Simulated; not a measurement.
# Charge state 0 of V_Be-P_C in Be2C (Fm-3m)

One charge state (0) of a complex in Be2C (Fm-3m), run in a cell of 81 host atoms with 1 site emptied and P put on another atom's site.

Method: plane-wave PAW DFT, PBE, LDA and PBEsol; relaxation and single points of a defect supercell.

## (1) Starting point

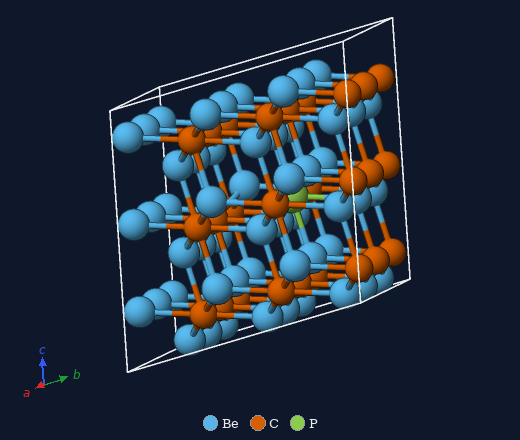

Start, viewed slightly off an axis; beryllium blue, carbon orange, phosphorus green.

The cell holds 80 atoms: 53 Be, 26 C and 1 P. Its edges and angles: a = 9.182 Å, b = 9.182 Å, c = 9.182 Å, α = 60.0°, β = 60.0°, γ = 60.0°. It derives from Be2C (space group Fm-3m). Nearest the centre at fractional (0.375, 0.542, 0.375): P50 at 0.94 Å, Be13 at 1.79 Å, Be37 at 1.79 Å, Be10 at 1.79 Å, Be49 at 2.36 Å, Be46 at 2.36 Å, Be23 at 2.36 Å, C44 at 2.36 Å.

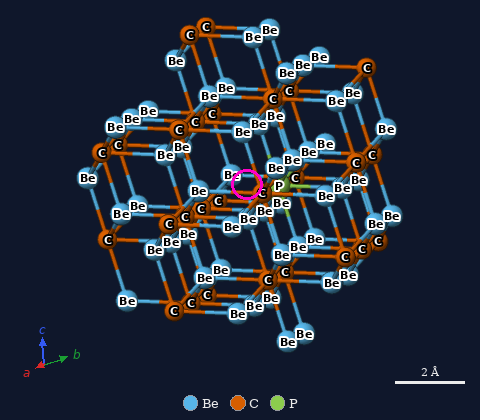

The atoms within 5 Å of the centre. A ring marks the centre wherever it is empty.

As a file:

```xyz
80
Lattice="0.0000 6.4926 6.4926 6.4926 0.0000 6.4926 6.4926 6.4926 0.0000" Properties=species:S:1:pos:R:3 pbc="T T T"
Be    3.2463    3.2463    3.2463
Be    1.0821    1.0821    1.0821
C     0.0000    0.0000    0.0000
Be    5.4105    5.4105    3.2463
Be    3.2463    3.2463    1.0821
C     2.1642    2.1642    0.0000
Be    7.5747    7.5747    3.2463
Be    5.4105    5.4105    1.0821
C     4.3284    4.3284    0.0000
Be    5.4105    3.2463    5.4105
Be    3.2463    1.0821    3.2463
C     2.1642    0.0000    2.1642
Be    7.5747    5.4105    5.4105
Be    5.4105    3.2463    3.2463
C     4.3284    2.1642    2.1642
Be    9.7389    7.5747    5.4105
Be    7.5747    5.4105    3.2463
C     6.4926    4.3284    2.1642
Be    7.5747    3.2463    7.5747
Be    5.4105    1.0821    5.4105
C     4.3284    0.0000    4.3284
Be    9.7389    5.4105    7.5747
Be    7.5747    3.2463    5.4105
C     6.4926    2.1642    4.3284
Be   11.9031    7.5747    7.5747
Be    9.7389    5.4105    5.4105
C     8.6568    4.3284    4.3284
Be    3.2463    5.4105    5.4105
Be    1.0821    3.2463    3.2463
C     0.0000    2.1642    2.1642
Be    5.4105    7.5747    5.4105
Be    3.2463    5.4105    3.2463
C     2.1642    4.3284    2.1642
Be    7.5747    9.7389    5.4105
Be    5.4105    7.5747    3.2463
C     4.3284    6.4926    2.1642
Be    5.4105    5.4105    7.5747
Be    3.2463    3.2463    5.4105
C     2.1642    2.1642    4.3284
Be    7.5747    7.5747    7.5747
C     4.3284    4.3284    4.3284
Be    9.7389    9.7389    7.5747
Be    7.5747    7.5747    5.4105
C     6.4926    6.4926    4.3284
Be    7.5747    5.4105    9.7389
Be    5.4105    3.2463    7.5747
C     4.3284    2.1642    6.4926
Be    9.7389    7.5747    9.7389
Be    7.5747    5.4105    7.5747
P     6.4926    4.3284    6.4926
Be   11.9031    9.7389    9.7389
Be    9.7389    7.5747    7.5747
C     8.6568    6.4926    6.4926
Be    3.2463    7.5747    7.5747
Be    1.0821    5.4105    5.4105
C     0.0000    4.3284    4.3284
Be    5.4105    9.7389    7.5747
Be    3.2463    7.5747    5.4105
C     2.1642    6.4926    4.3284
Be    7.5747   11.9031    7.5747
Be    5.4105    9.7389    5.4105
C     4.3284    8.6568    4.3284
Be    5.4105    7.5747    9.7389
Be    3.2463    5.4105    7.5747
C     2.1642    4.3284    6.4926
Be    7.5747    9.7389    9.7389
Be    5.4105    7.5747    7.5747
C     4.3284    6.4926    6.4926
Be    9.7389   11.9031    9.7389
Be    7.5747    9.7389    7.5747
C     6.4926    8.6568    6.4926
Be    7.5747    7.5747   11.9031
Be    5.4105    5.4105    9.7389
C     4.3284    4.3284    8.6568
Be    9.7389    9.7389   11.9031
Be    7.5747    7.5747    9.7389
C     6.4926    6.4926    8.6568
Be   11.9031   11.9031   11.9031
Be    9.7389    9.7389    9.7389
C     8.6568    8.6568    8.6568
```

Screening for the image-charge correction: ε∞ = 6.98, ε0 = 14.93, computed on the host (DFPT, PBE).

The cell's shortest repeat is 9.2 Å.

Spin is on, and the cell's moment is fixed at 1 μB.

## (2) Relaxing the atoms, PBE

Each atom starts 0.05 Å or so off its site in a random direction: a symmetric start keeps its symmetry, and would miss off-centre moves and Jahn–Teller distortions. Forces are taken at the zone centre alone. The electron count is odd, so at least one spin is unpaired; this run locks the moment at 1 μB.

q0_M1.relax/input.yaml reads:

```yaml
crystal:
  lattice:
    - [0.0, 2.16419706, 2.16419706]
    - [2.16419706, 0.0, 2.16419706]
    - [2.16419706, 2.16419706, 0.0]
  atoms:
    - { symbol: Be, position: [0.75, 0.75, 0.75] }
    - { symbol: Be, position: [0.25, 0.25, 0.25] }
    - { symbol: C, position: [0.0, 0.0, 0.0] }
  supercell: [3, 3, 3]
  defects: [{ vacancy: 40 }, { substitution: { at: 50, symbol: P } }]
basis:
  ecutwfc: 420
  xc_grid: 2
hamiltonian:
  xc: pbe
kpoints:
  mp_grid: { grid: [1, 1, 1] }
magnetization:
  spin_polarized: true
  initial_magnetization: 1
  spin_locking: { lock_magnetization: hard }
scf:
  occupations: { method: fixed }
  max_iter: 60
output:
  forces: true
  charged_corrections:
    epsilon: 6.98
    static_epsilon: 14.93
    defect_position: [0.375, 0.541667, 0.375]
relax:
  f_tol: 0.02
  max_steps: 80
  random_displacement: { amplitude: 0.05, seed: 9412 }
checkpoint:
  write: "../q0_M1.relax.run"
  compress: false
  write_wavefunctions: true
  write_every: 100000
```

Command:

```console
$ dft run input.yaml --threads 2 --pin off --max-ram 3768MiB --backend cpu --events-out ev --progress --plain --runs-dir out
```

Numbers of over 12 decimals in the logs are rounded to 6 here.

Output:

```text
[... repeated set-up lines and file paths are left out, and long positions are rounded to six places ...]
Engine: dft, aarch64-unknown-linux-gnu
Pseudopotentials: kind: paw
Pseudopotential: Be, paw, valence charge 2, recommended cutoff 420 eV (normal), Be.paw
Pseudopotential: C, paw, valence charge 4, recommended cutoff 420 eV (normal), C.paw
Pseudopotential: P, paw, valence charge 5, recommended cutoff 420 eV (normal), P.paw
Functional definition: PBE
  parameter kappa = 0.804
  parameter beta = 0.066725
  exchange = pbe_x(kappa = kappa, mu = beta*pi^2/3)
  correlation = pbe_c(beta = beta)
Crystal: 80 atoms, lattice volume = 547.374 Å³
Basis set: ecut = 420 eV, 10777 PW (Γ), exchange–correlation on 128×128×128 points (8 copies of the dense FFT grid, shifted against one another)
Bands: 188, of which v1, the nominal top of the filled ones, is band 108 counted from 1 (107 counted from 0)
Symmetry: 1 space group operations
k-points: 1
Non-local potential: Be, projectors of the file, l = 0: 2, l = 1: 2, l = 2: 1
Non-local potential: C, projectors of the file, l = 0: 2, l = 1: 2, l = 2: 1
Non-local potential: P, projectors of the file, l = 0: 2, l = 1: 2, l = 2: 2
PAW form: soft (Blöchl's): semilocal exchange-correlation on the pseudo side does not see the compensation charge
PAW one-centre angular grid: Be, 110 points (default); XC on 64 Gauss nodes
PAW one-centre angular grid: C, 110 points (default); XC on 64 Gauss nodes
PAW one-centre angular grid: P, 110 points (default); XC on 64 Gauss nodes
Initial density: superposition of atomic densities (chi_scale 0.1, normalization cell, long waves kept (reshape's long-wave potential 0.18 eV rms))
Starting moments: Σ|m| = 1 μB on 80 of 80 sites
Initial wavefunctions: pseudopotential atomic-orbital guess
Functional: x = pbe(κ = 0.804, μ = 0.219515), c = pbe(β = 0.066725)
SCF iter   1: F=—  HF=-12222.435164 eV  |F-HF|=—  |Δ(HF+E_count)|=         —  Δρ=5.37e-2 (↑5.37e-2 ↓5.18e-2)  dr2=8.00e1  dr2_m=3.65e-2  M=1.000 μB ∫|m|=1.003 μB  β_m=0.30  ethr=3.10e-3  ⟨swp⟩=6.0  Hψ=1434  notcnv=0  defer=152
preconditioner: auto → Resta (q_TF=auto, 2.335 Å⁻¹)  ε∞=3.7  [insulator: Δε(μ)=0.054 eV  Ē_g=14.215 eV  n_scr=112 (ndim 8)  ℏωp=23.3 eV  f_vac=0.000  ε∞_Penn≈3.7]
spin=Collinear: Resta preconditioning applied to the charge; magnetization (m = ρ↑ − ρ↓) channel mixes plain (no charge-response kernel on spin).
SCF iter   2: F=—  HF=-12204.996583 eV  |F-HF|=—  |Δ(HF+E_count)|=    1.74e1  Δρ=3.02e-2 (↑3.02e-2 ↓2.90e-2)  dr2=2.57e1  dr2_m=1.65e-2  M=1.000 μB ∫|m|=1.019 μB  β_m=0.49  ethr=3.10e-3  ⟨swp⟩=2.0  Hψ=609  notcnv=0  defer=155
SCF iter   3: F=—  HF=-12197.316917 eV  |F-HF|=—  |Δ(HF+E_count)|=    7.68e0  Δρ=8.46e-3 (↑8.40e-3 ↓8.46e-3)  dr2=1.35e0  dr2_m=2.00e-3  M=1.000 μB ∫|m|=1.094 μB  β_m=0.74  ethr=3.10e-3  ⟨swp⟩=2.5  Hψ=461  notcnv=0  defer=151
SCF iter   4: F=—  HF=-12197.185559 eV  |F-HF|=—  |Δ(HF+E_count)|=   1.31e-1  Δρ=1.48e-3 (↑1.16e-3 ↓1.48e-3)  dr2=4.16e-2  dr2_m=6.41e-4  M=1.000 μB ∫|m|=1.157 μB  β_m=0.76  ethr=6.26e-4  ⟨swp⟩=2.0  Hψ=396  notcnv=0  defer=157
SCF iter   5: F=—  HF=-12197.191547 eV  |F-HF|=—  |Δ(HF+E_count)|=   5.99e-3  Δρ=6.67e-4 (↑4.32e-4 ↓6.67e-4)  dr2=8.90e-3  dr2_m=1.88e-4  M=1.000 μB ∫|m|=1.169 μB  β_m=0.71  ethr=1.93e-5  ⟨swp⟩=3.0  Hψ=417  notcnv=0  defer=157
SCF iter   6: F=—  HF=-12197.192011 eV  |F-HF|=—  |Δ(HF+E_count)|=   4.64e-4  Δρ=2.08e-4 (↑1.52e-4 ↓2.08e-4)  dr2=5.59e-4  dr2_m=2.24e-5  M=1.000 μB ∫|m|=1.171 μB  β_m=0.77  ethr=4.14e-6  ⟨swp⟩=2.0  Hψ=545  notcnv=0  defer=157
SCF iter   7: F=—  HF=-12197.192293 eV  |F-HF|=—  |Δ(HF+E_count)|=   2.81e-4  Δρ=4.71e-5 (↑4.45e-5 ↓4.71e-5)  dr2=3.82e-5  dr2_m=4.69e-7  M=1.000 μB ∫|m|=1.172 μB  β_m=0.78  ethr=2.60e-7  ⟨swp⟩=2.0  Hψ=420  notcnv=0  defer=157
SCF iter   8: F=—  HF=-12197.192312 eV  |F-HF|=—  |Δ(HF+E_count)|=   1.93e-5  Δρ=2.87e-5 (↑1.20e-5 ↓2.87e-5)  dr2=6.99e-6  dr2_m=8.49e-7  M=1.000 μB ∫|m|=1.173 μB  β_m=0.77  ethr=4.65e-9  ⟨swp⟩=4.0  Hψ=857  notcnv=0
SCF iter   9: F=—  HF=-12197.192313 eV  |F-HF|=—  |Δ(HF+E_count)|=   8.67e-7  Δρ=1.15e-5 (↑3.94e-6 ↓1.15e-5)  dr2=8.45e-7  dr2_m=1.82e-7  M=1.000 μB ∫|m|=1.173 μB  β_m=0.84  ethr=3.25e-9  ⟨swp⟩=3.0  Hψ=729  notcnv=0
SCF iter  10: F=—  HF=-12197.192313 eV  |F-HF|=—  |Δ(HF+E_count)|=   2.33e-7  Δρ=7.85e-6 (↑1.25e-6 ↓7.85e-6)  dr2=3.49e-7  dr2_m=8.51e-8  M=1.000 μB ∫|m|=1.173 μB  β_m=0.92  ethr=3.93e-10  ⟨swp⟩=3.0  Hψ=605  notcnv=0
SCF iter  11: F=-12197.192313 eV  HF=-12197.192313 eV  |F-HF|=5.34e-8  |Δ(HF+E_count)|=   4.06e-8  Δρ=3.61e-6 (↑1.09e-6 ↓3.61e-6)  dr2=9.54e-8  dr2_m=1.75e-8  M=1.000 μB ∫|m|=1.173 μB  ethr=1.62e-10  ⟨swp⟩=2.5  Hψ=596  notcnv=0
SCF 1 converged in 11 iterations: F = -12197.192313 eV  dr2 = 9.54e-8
  greatest PAW one-centre occupation: 0.809 electrons in one spin orbital (limit 2), on the P atom at site 49 (counted from 0), in its partial waves of l = 0
relax step   1: F+E_penalty+E_count = -12197.19231319 eV  Δ(F+E_penalty+E_count) = +0.000e0 eV  max|allowed force component| = 3.160e0 eV/Å  Δτ_max = 0.0000 Å  (11 SCF iters, dr2 threshold 1.00e-5 eV, accepted)
[... the SCF cycles and remarks between the steps are left out from here to the last step ...]
relax step   2: F+E_penalty+E_count = -12200.25468491 eV  Δ(F+E_penalty+E_count) = -3.062e0 eV  max|allowed force component| = 1.476e0 eV/Å  Δτ_max = 0.1235 Å  (7 SCF iters, dr2 threshold 1.00e-4 eV, accepted)
relax step   3: F+E_penalty+E_count = -12201.39626129 eV  Δ(F+E_penalty+E_count) = -1.142e0 eV  max|allowed force component| = 3.729e-1 eV/Å  Δτ_max = 0.2000 Å  (7 SCF iters, dr2 threshold 1.00e-4 eV, accepted)
relax step   4: F+E_penalty+E_count = -12201.46029664 eV  Δ(F+E_penalty+E_count) = -6.404e-2 eV  max|allowed force component| = 1.139e-1 eV/Å  Δτ_max = 0.0400 Å  (7 SCF iters, dr2 threshold 8.87e-6 eV, accepted)
relax step   5: F+E_penalty+E_count = -12201.46604155 eV  Δ(F+E_penalty+E_count) = -5.745e-3 eV  max|allowed force component| = 8.123e-2 eV/Å  Δτ_max = 0.0194 Å  (7 SCF iters, dr2 threshold 8.28e-7 eV, accepted)
relax step   6: F+E_penalty+E_count = -12201.46289707 eV  Δ(F+E_penalty+E_count) = +3.144e-3 eV  max|allowed force component| = 1.212e-1 eV/Å  Δτ_max = 0.0214 Å  (7 SCF iters, dr2 threshold 6.16e-7 eV, rejected (line search))
relax step   7: F+E_penalty+E_count = -12201.46940192 eV  Δ(F+E_penalty+E_count) = -3.360e-3 eV  max|allowed force component| = 4.241e-2 eV/Å  Δτ_max = 0.0107 Å  (7 SCF iters, accepted)
relax step   8: F+E_penalty+E_count = -12201.47025302 eV  Δ(F+E_penalty+E_count) = -8.511e-4 eV  max|allowed force component| = 9.154e-3 eV/Å  Δτ_max = 0.0036 Å  (5 SCF iters, dr2 threshold 4.90e-7 eV, accepted)
relax step   9: F+E_penalty+E_count = -12201.47025303 eV  Δ(F+E_penalty+E_count) = -3.847e-9 eV  max|allowed force component| = 9.152e-3 eV/Å  Δτ_max = 0.0000 Å  (3 SCF iters, accepted)
SCF iter   1: F=—  HF=-12201.469932 eV  |F-HF|=—  |Δ(HF+E_count)|=         —  Δρ=5.12e-5 (↑4.15e-5 ↓5.12e-5)  dr2=6.87e-5  dr2_m=1.06e-6  M=1.000 μB ∫|m|=1.176 μB  β_m=0.30  ethr=2.38e-7  ⟨swp⟩=4.0  Hψ=703  notcnv=0  defer=157
SCF iter   2: F=—  HF=-12201.470325 eV  |F-HF|=—  |Δ(HF+E_count)|=   3.92e-4  Δρ=3.44e-5 (↑2.75e-5 ↓3.44e-5)  dr2=2.63e-5  dr2_m=5.51e-7  M=1.000 μB ∫|m|=1.176 μB  β_m=0.56  ethr=3.20e-8  ⟨swp⟩=1.0  Hψ=392  notcnv=0  defer=148
SCF iter   3: F=—  HF=-12201.470317 eV  |F-HF|=—  |Δ(HF+E_count)|=   7.62e-6  Δρ=7.34e-6 (↑4.55e-6 ↓7.34e-6)  dr2=5.25e-7  dr2_m=5.30e-8  M=1.000 μB ∫|m|=1.176 μB  β_m=0.67  ethr=1.22e-8  ⟨swp⟩=2.0  Hψ=389  notcnv=0  defer=148
iter 4 did not close the SCF: its close was put off for a magnetic moment that had not settled (scf_convergence_deferred on its scf_iter line)
SCF iter   4: F=-12201.470317 eV  HF=-12201.470317 eV  |F-HF|=1.89e-9  |Δ(HF+E_count)|=   4.92e-8  Δρ=2.37e-6 (↑1.35e-6 ↓2.37e-6)  dr2=3.67e-8  dr2_m=8.49e-9  M=1.000 μB ∫|m|=1.176 μB  β_m=0.76  ethr=4.65e-11  ⟨swp⟩=3.5  Hψ=906  notcnv=0
iter 5 did not close the SCF: its close was put off for a magnetic moment that had not settled (scf_convergence_deferred on its scf_iter line)
SCF iter   5: F=-12201.470317 eV  HF=-12201.470317 eV  |F-HF|=5.82e-11  |Δ(HF+E_count)|=   9.10e-9  Δρ=8.30e-7 (↑3.34e-7 ↓8.30e-7)  dr2=3.00e-9  dr2_m=1.23e-9  M=1.000 μB ∫|m|=1.176 μB  β_m=0.85  ethr=1.71e-11  ⟨swp⟩=1.0  Hψ=817  notcnv=0
SCF iter   6: F=-12201.470317 eV  HF=-12201.470317 eV  |F-HF|=2.02e-10  |Δ(HF+E_count)|=   1.70e-9  Δρ=2.87e-7 (↑1.29e-7 ↓2.87e-7)  dr2=5.34e-10  dr2_m=1.30e-10  M=1.000 μB ∫|m|=1.176 μB  ethr=1.39e-12  ⟨swp⟩=1.0  Hψ=826  notcnv=0
SCF 10 converged in 6 iterations: F = -12201.470317 eV  dr2 = 5.34e-10
relax step  10: F+E_penalty+E_count = -12201.47031707 eV  Δ(F+E_penalty+E_count) = -6.405e-5 eV  max|allowed force component| = 3.229e-3 eV/Å  Δτ_max = 0.0008 Å  (6 SCF iters, accepted)
NSCF: frozen V_eff on 1 k-points
the band table was solved once a step of the walk had ended and its energy, with any forces and stress, was formed, with the checks that follow a solve (2278 applications of the Hamiltonian). They found nothing against the state; [...]
SCF converged after 6 iterations
Stability checked in part: among states of this total moment the steps that led to this state did not find it unstable. No probe was made; neither looks for a lower state of another moment (fixed_total_moment; see scf.lower_state_search)
Magnetization: 1.0000 μB (108.0000 up, 107.0000 down)
Absolute magnetization: 1.1777 μB (∫|ρ↑−ρ↓|, with the PAW one-centre terms)
Spin contamination: 0.0007 ħ² per cell (⟨S²⟩ above its minimum at these occupations)
Per-site moments (μB) at R_I (Å): [(0.000431255, 0.721542), (-0.000463416, 0.767475), (0.018017, 0.767393), [... 77 left out ...]
Free energy (F): -12201.470317 eV
Harris-Foulkes:  -12201.470317 eV  (|F-HF|=2.02e-10)
Internal energy: -12201.470317 eV  (E = F + TS)
E sigma→0 (E₀):  -12201.470317 eV
Fermi energy:    9.813911 (↑ 9.792036, ↓ 9.813911) eV
--- Per-component energies (eV) ---
  E_band       = 708.932063
  E_kinetic    = 3664.694679
  E_local      = -2384.393081  (includes V_loc(G=0)·N_el)
  E_nonlocal   = 952.247868
  E_hartree    = 758.137305
  E_xc         = -2410.286790
  E_vxc        = -2780.200409  (∫ρ·V_xc dr)
  E_paw        = -6310.142797  (= ΣΔE_a)
  E_vpaw       = -259.691728  (= ΣTr[D̂ρ^β])
  E_aug_tail   = 0.000195  (compensation charges beyond the density's cutoff)
  E_ewald      = -6471.727695
  E_smearing   = -0.000000  (= −TS)
  E_closure    = -0.000000  (closes the sum)
  Σ components = -12201.470317   (vs F -12201.470317, Δ=0.00e0)
--- Forces (eV/Å), atoms counted from 1 ---
  atom   1  Be    -0.00139527    -0.00246608     0.00129866
  atom   2  Be    -0.00237988     0.00106129    -0.00047576
  [... 7 atoms left out ...]
  atom  10  Be     0.00135874    -0.00164646     0.00113276
  [... 2 atoms left out ...]
  atom  13  Be     0.00233034    -0.00007370     0.00148788
  [... 9 atoms left out ...]
  atom  23  Be    -0.00242770     0.00192511    -0.00176597
  [... 13 atoms left out ...]
  atom  37  Be     0.00119161    -0.00102260     0.00150255
  [... 3 atoms left out ...]
  atom  41  C      0.00045760     0.00139345    -0.00088487
  [... 2 atoms left out ...]
  atom  44  C     -0.00032688    -0.00012718     0.00015254
  [... 1 atom left out ...]
  atom  46  Be    -0.00308751     0.00170484    -0.00130239
  [... 2 atoms left out ...]
  atom  49  Be    -0.00158706     0.00215844    -0.00218094
  atom  50  P      0.00298734    -0.00282589     0.00155391
  [... 17 atoms left out ...]
  atom  68  C      0.00023109     0.00021386    -0.00214223
  [... 12 atoms left out ...]
  max |Σ_I F_I| component: 1.08e-5 eV/Å
--- Band table (eV) ---
  k-point 0 ↑: bands = ["-5.4046", "-3.7786", "-3.7705", "-3.7683", [... 180 left out ...] "19.8893", "19.9457", "20.0339", "20.0409"]
  k-point 0 ↓: bands = ["-5.3766", "-3.7458", "-3.7378", "-3.7347", [... 180 left out ...] "19.9204", "19.9672", "20.0499", "20.0593"]
--- Relaxed structure (10 steps of the walk, 9 accepted, 0 SCFs on fresh bases) ---
  F+E_penalty+E_count = -12201.47031707 eV   max|allowed force component| = 3.229e-3 eV/Å
  atoms:
    - { symbol: Be, position: [0.249943, 0.247633, 0.251143] }
    - { symbol: Be, position: [0.083912, 0.082695, 0.082188] }
    [... 7 atoms left out ...]
    - { symbol: Be, position: [0.245220, 0.567647, 0.246297] }
    [... 2 atoms left out ...]
    - { symbol: Be, position: [0.244282, 0.569433, 0.609873] }
    [... 9 atoms left out ...]
    - { symbol: Be, position: [0.065714, 0.754064, 0.422460] }
    [... 13 atoms left out ...]
    - { symbol: Be, position: [0.608740, 0.567649, 0.246300] }
    [... 3 atoms left out ...]
    - { symbol: C, position: [0.327619, 0.327431, 0.326976] }
    [... 2 atoms left out ...]
    - { symbol: C, position: [0.327841, 0.328633, 0.683576] }
    [... 1 atom left out ...]
    - { symbol: Be, position: [0.425569, 0.753840, 0.062903] }
    [... 2 atoms left out ...]
    - { symbol: Be, position: [0.425670, 0.754063, 0.422450] }
    - { symbol: P, position: [0.339656, 0.649770, 0.338827] }
    [... 17 atoms left out ...]
    - { symbol: C, position: [0.685868, 0.327431, 0.326982] }
    [... 12 atoms left out ...]
```

Run time: 1.7 min. Hardware: 2 threads of Arm Neoverse V1, shared host; peak memory 0.96 GiB.

Relaxation path:

```
step  energy less that of the first step (eV)  largest force component (eV/Å)
   1                                   0.0000                          3.1595
   2                                  -3.0624                          1.4762
   3                                  -4.2039                          0.3729
   4                                  -4.2680                          0.1139
   5                                  -4.2737                          0.0812
   6                                  -4.2706                          0.1212
   7                                  -4.2771                          0.0424
   8                                  -4.2779                          0.0092
   9                                  -4.2779                          0.0092
  10                                  -4.2780                          0.0032
```

Relaxation step 6 was tried and not accepted.

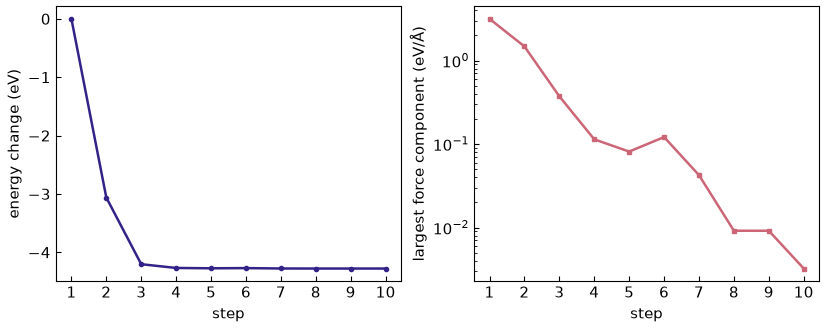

Energy and largest force along the relaxation.

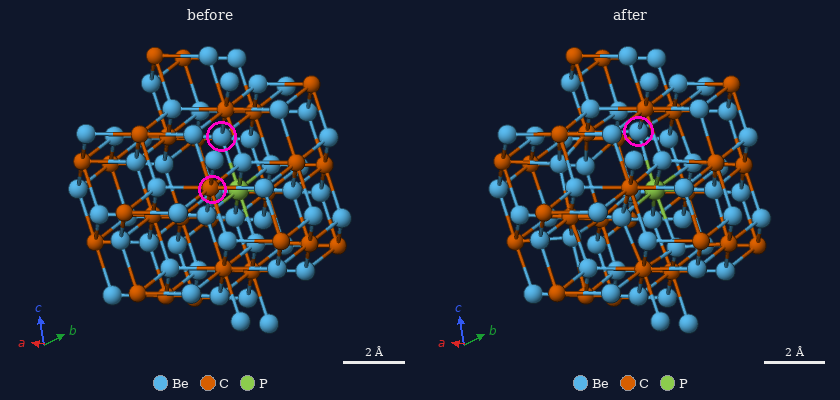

Before and after: the atoms that start within 5 Å of the centre. Be13, which moves most, is ringed if it is among them. A ring with no atom in it marks the empty centre.

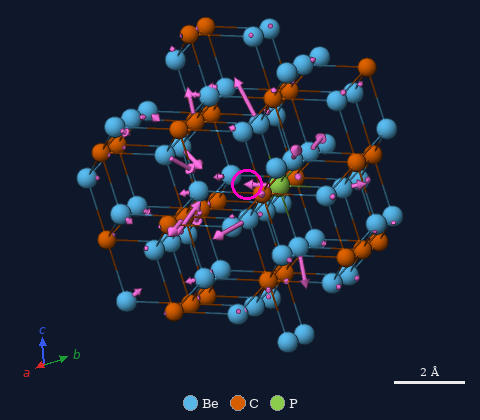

Displacements in the relaxation from the typed sites near the centre, exaggerated, the mean shift taken out; the longest in the cell stands for 0.20 Å. A ring marks the centre wherever it is empty.

The atoms that moved most (Å, from the sites as typed, ahead of the random displacement, the mean shift of all atoms taken out):

```
atom      dx      dy      dz  length
Be13   0.085   0.129  -0.129   0.201
Be28   0.197   0.003  -0.003   0.197
Be37  -0.122   0.135   0.061   0.192
Be10  -0.123  -0.061  -0.135   0.192
 Be4   0.001   0.000   0.171   0.171
Be31   0.001  -0.171   0.000   0.171
Be46  -0.104  -0.081   0.081   0.155
Be49   0.067   0.090   0.083   0.140
```

The largest force component ends at 0.0032 eV/Å, within the tolerance of 0.02 eV/Å. The energy fell by 4.28 eV, counted from the randomly displaced start.

The atoms nearest to the centre after the run:

```
atom  distance (Å)
 P50         0.810
Be10         1.928
Be37         1.937
Be13         1.952
 C44         2.474
Be23         2.476
 C41         2.484
Be49         2.484
 C68         2.491
Be46         2.493
```

(Continued in part 2 of 2.)

[Logs are printed without paths, hosts, clocks, repeated set-up lines and the standing remarks that a program may print on its own settings, such as how far it seeks lower states.]

[Hosts, paths, dates, database ids (printed as entryN), source tags and the programs' standing remarks are cut or masked in the printed files.]

[A defect's name tells the site on which it was built; relaxed atoms can leave that site.]

[For some hosts the program warned that the k-mesh of the response run may be too coarse for force constants and the static dielectric constant; such warnings are not shown here.]
